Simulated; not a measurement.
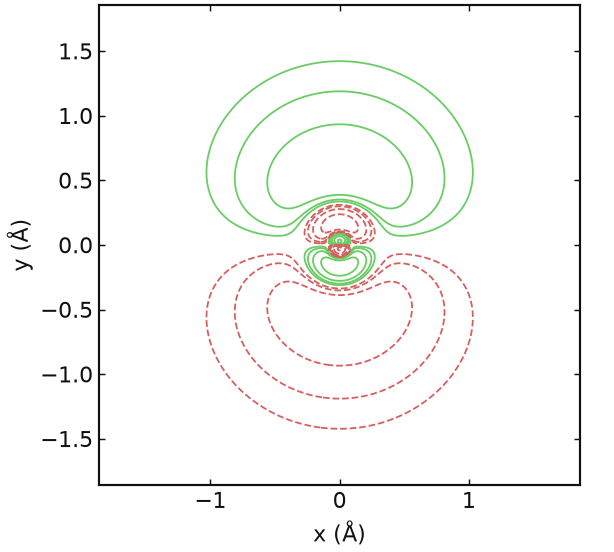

Figure 1. One occupied orbital of down spin is shown. In the xy plane through the nucleus, contours of ψ are drawn, solid for positive and dashed for negative values, each about twice the one before. (1 bohr = 0.529 Å.) The radial function comes from the spherical calculation and is multiplied by a real spherical harmonic; the overall sign is chosen so that the largest lobe of P(r) is positive; at the scalar-relativistic level it is the large component. It is 4p(y) of down spin. It has the nodal plane xz and 2 radial nodes, at r = 0.181 and 0.611 bohr. The outermost maximum of P² lies at 1.30 bohr, ⟨r⟩ = 1.50 bohr, 90 % of the charge lies within 2.22 bohr, and the eigenvalue is −48.3 eV, with 2 electrons in the shell for this spin.

## Run report: Sr³⁺, atomic calculation

System: the Sr³⁺ ion in the configuration [Ar] 3d10 4s2 4p5 (high spin).
Method: scalar-relativistic Kohn-Sham, exchange-only B88, spin-polarised, spherical densities, finite nucleus (the in-house radial solver).

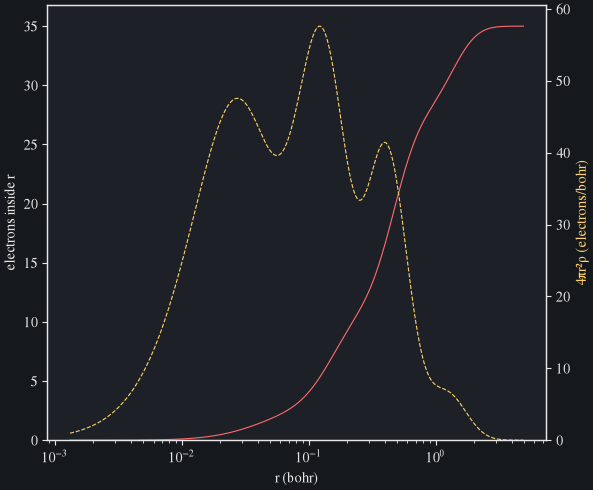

Figure 2. The number of electrons inside radius r (solid) and the radial density 4πr²ρ (dashed). The count levels off at 35 electrons. Half of them lie within 0.422 bohr, 90 % within 1.40 bohr and 99 % within 2.41 bohr. The radial density has minima at 0.0562 and 0.253 bohr, where the count stands at 2.1 and 11.0; these part the shells that the density resolves.

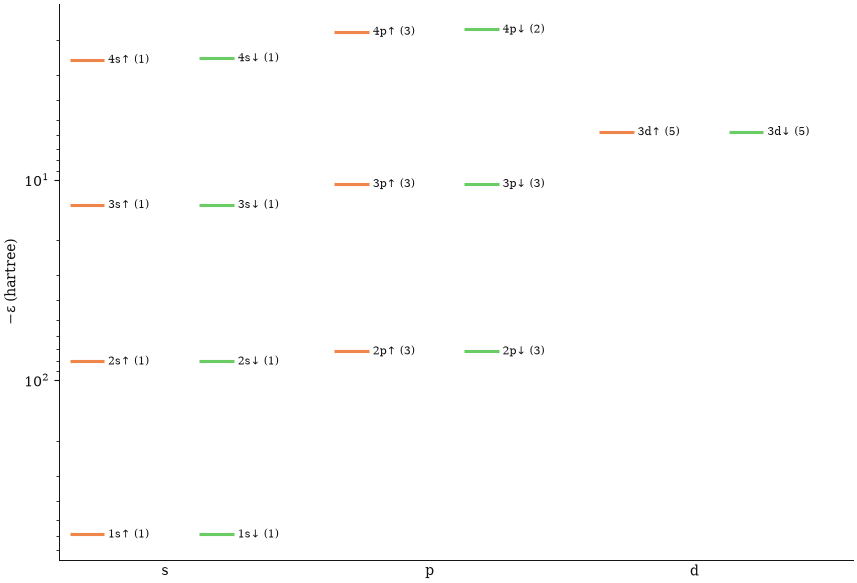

Figure 3. All occupied levels, on a logarithmic scale of binding energy, are drawn (occupations in brackets, up spins at the left of each column and down spins at the right). The highest occupied level is 4p down at −1.78 hartree. The highest 4 occupied levels, from the top down, are 4p down (−1.78 hartree), 4p up (−1.82 hartree), 4s down (−2.47 hartree), 4s up (−2.51 hartree). The largest exchange splitting (down less up) among the shells drawn in both spins is that of 4s, 0.0459 hartree. The semi-empirical ionisation energy (NIST) is 56.3 eV; minus the highest level, 48.3 eV, lies 14 % below it, as is usual for a semilocal functional, whose potential decays too fast.

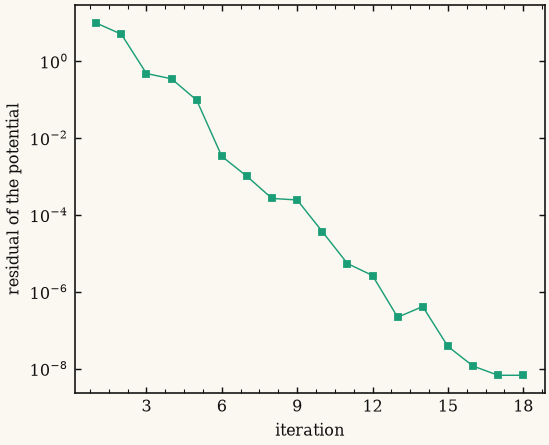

Figure 4. Convergence: residual of the potential against the iteration. The residual falls almost steadily, with no more than small rises or pauses. It goes from 9.8 to 6.7×10⁻⁹ in 18 steps.

These pictures come from the run below.

Input:
```
Z 38
configuration [Ar] 3d10 4s2 4p5
relativity scalar-relativistic
functional b88,
spin polarised
nucleus finite rms 4.224 fm
c 137.035999084
```

Energies in input and log are in hartree, lengths in bohr (the nuclear radius in fm).

The run was one of a batch that the task file lists, launched with:
```bash
python <driver script> task.json out
```

Output:
```
1s      1   1.0000        -586.89083820
2s      1   1.0000         -80.39306884
2p      1   3.0000         -71.56715415
3s      1   1.0000         -13.31980791
3p      1   3.0000         -10.47174286
3d      1   5.0000          -5.76613186
4s      1   1.0000          -2.51247980
4p      1   3.0000          -1.82019292
1s      2   1.0000        -586.88650481
2s      2   1.0000         -80.39054190
2p      2   3.0000         -71.56302882
3s      2   1.0000         -13.31417710
3p      2   3.0000         -10.46538266
3d      2   5.0000          -5.75878996
4s      2   1.0000          -2.46659736
4p      2   2.0000          -1.77525908
Etot -3175.9923071184517
Ekin 3258.6070155988855
Encl -7613.774249740536
Eh 1281.9879649943016
Exc -102.81303797110219
err 6.728667084364981e-09
it 18
```

Orbitals:

```
orbital  occupation  energy (eV)  ⟨r⟩ (bohr)  outer maximum (bohr)
  1s up           1     −15970.1     0.03916                0.0255
1s down           1     −15970.0     0.03916                0.0255
  2s up           1      −2187.6      0.1725                 0.145
2s down           1      −2187.5      0.1725                 0.145
  2p up           3      −1947.4      0.1504                 0.116
2p down           3      −1947.3      0.1504                 0.116
  3s up           1     −362.450      0.4921                 0.436
3s down           1     −362.297      0.4920                 0.436
  3p up           3     −284.951      0.4984                 0.431
3p down           3     −284.778      0.4983                 0.431
  3d up           5     −156.904      0.4979                 0.376
3d down           5     −156.705      0.4974                 0.376
  4s up           1      −68.368       1.326                  1.18
4s down           1      −67.120       1.326                  1.18
  4p up           3      −49.530       1.494                  1.30
4p down           2      −48.307       1.499                  1.30
```

Results in brief:

| quantity | value |
| --- | --- |
| outcome | converged |
| total energy | −3175.9923 hartree |
| kinetic energy | 3258.6070 hartree |
| electron–nucleus energy | −7613.7742 hartree |
| Hartree energy | 1281.9880 hartree |
| exchange–correlation energy | −102.813038 hartree |
| radius at density 0.001 e/bohr³ | 3.16 bohr |
| SCF iterations | 18 |
| hardware | 1 CPU thread, shared host |

Time and hardware: the run behind this needed 0.16 s on one thread (processor not recorded).
